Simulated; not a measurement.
**Single-point calculation of CH2AlClN2**

CH2AlClN2, computed with RKS B3LYP-d3bj/x2c-TZVPPall.

Some settings of this run were made unusual or wrong on purpose. The geometry was changed on purpose from one at this level: PBE0-D4/def2-TZVP.

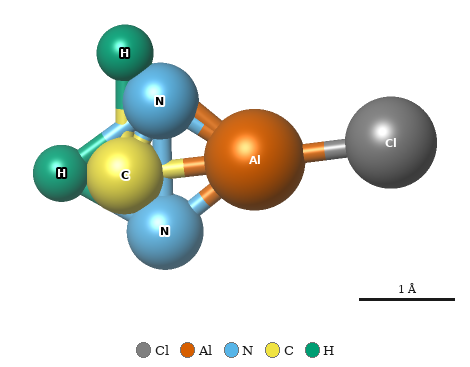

Fig. 1: The structure (ball-and-stick view, seen at a tilt). Sticks mark near contacts.

### Input
```yaml
crystal:
  periodic: [false, false, false]
  atoms:
    - {symbol: Cl, position_ang: [-0.502419, -2.181695, 0.132200]}
    - {symbol: Al, position_ang: [-0.201351, -0.764526, 0.187063]}
    - {symbol: N, position_ang: [-0.114667, 0.254887, 0.852255]}
    - {symbol: C, position_ang: [0.114745, 0.575989, 0.226674]}
    - {symbol: N, position_ang: [0.122181, 0.117236, -0.508652]}
    - {symbol: H, position_ang: [0.288085, 1.216229, 0.156478]}
    - {symbol: H, position_ang: [0.270773, 0.416107, -1.041115]}
basis:
  gaussian: {orbitals: x2c-TZVPPall}
hamiltonian: {xc: {name: B3LYP}, dispersion: d3bj}
accuracy: high
output: {forces: true}
```

Run as:
```bash
dft run in.yaml --threads 2 --pin off --events-out ev --progress --plain --max-ram 4352MiB
```

### Output
```
Functional definition: B3LYP
  name "B3LYP"
  cite "Stephens, Devlin, Chabalowski & Frisch, J. Phys. Chem. 98, 11623 (1994) doi:10.1021/j100096a001"
  cite "Becke, Phys. Rev. A 38, 3098 (1988) doi:10.1103/PhysRevA.38.3098"
  cite "Lee, Yang & Parr, Phys. Rev. B 37, 785 (1988) doi:10.1103/PhysRevB.37.785"
  cite "Vosko, Wilk & Nusair, Can. J. Phys. 58, 1200 (1980) doi:10.1139/p80-159"
  parameter a0 = 0.2
  parameter ax = 0.72
  parameter ac = 0.81
  exchange = (1 - a0 - ax)*slater_x + ax*b88_x + a0*exact_x
  correlation = (1 - ac)*vwn_rpa_c + ac*lyp_c
3171 factors; integrals over basis functions are off by at most 4.1e-9 eV
mean field evaluation 1: about -23062.6949 eV, gradient 1.9e2 eV
mean field evaluation 2: about -22724.8010 eV, gradient 3.8e2 eV
mean field evaluation 4: about -23114.6380 eV, gradient 3.8e1 eV
mean field evaluation 8: about -23116.9066 eV, gradient 5.0e-1 eV
mean field evaluation 16: about -23117.3509 eV, gradient 2.2e-4 eV
mean field -23117.35094547 eV, -849.5469777429 hartree, gradient 9.1e-8 eV, S^2 0.000000; 0 other end points of the search recorded, 0 dependent functions left out
the calculation of the forces begins
reference -23117.35097898 eV, -849.5469789743 hartree; 26, 26 occupied and 179, 179 virtual orbitals, 3171 factors
Total energy: -23117.69711339 eV, -849.5596991792 hartree
Relativity: scalar
Atom 0 at    -0.502419    -2.181695     0.132200 Å, force   -10.382640   -49.042697    -1.508538 eV/Å
Atom 1 at    -0.201351    -0.764526     0.187063 Å, force   -13.545382   -51.196209    13.054825 eV/Å
Atom 2 at    -0.114667     0.254887     0.852255 Å, force   -70.242052   -55.791089   242.373714 eV/Å
Atom 3 at     0.114745     0.575989     0.226674 Å, force    54.141365   111.161720   -89.021987 eV/Å
Atom 4 at     0.122181     0.117236    -0.508652 Å, force     7.495174   -43.850525  -100.923066 eV/Å
Atom 5 at     0.288085     1.216229     0.156478 Å, force    16.319475    57.550137    -6.138687 eV/Å
Atom 6 at     0.270773     0.416107    -1.041115 Å, force    16.214059    31.168663   -57.836261 eV/Å
Dipole moment:     0.030700    -0.203696    -0.365015 e Å
```

### What the run reported

```json
{"quantity": "outcome", "value": "converged"}
{"quantity": "total energy", "value": "−23117.6971 eV"}
{"quantity": "mean-field energy", "value": "−23117.3510 eV"}
{"quantity": "dispersion energy", "value": "−0.3461 eV"}
{"quantity": "SCF solution under orbital rotations", "value": "stable"}
{"quantity": "largest force (length of the vector)", "value": "258.441 eV/Å"}
{"quantity": "dipole moment", "value": "2.01 D"}
{"quantity": "hardware", "value": "2 threads of INTEL XEON PLATINUM @ 2.30GHz, 23 GiB of memory available, shared host"}
{"quantity": "wall time", "value": "14 s (CPU time 26 s)"}
{"quantity": "peak memory", "value": "1.1 GiB"}
```

### What went wrong

A setting was made wrong on purpose: squeeze. The program still converged; that alone doesn't make its numbers results for the intended system.

Hardware: 2 threads of Intel Xeon Platinum 8581C. The machine was shared with other jobs. The program was a development build.
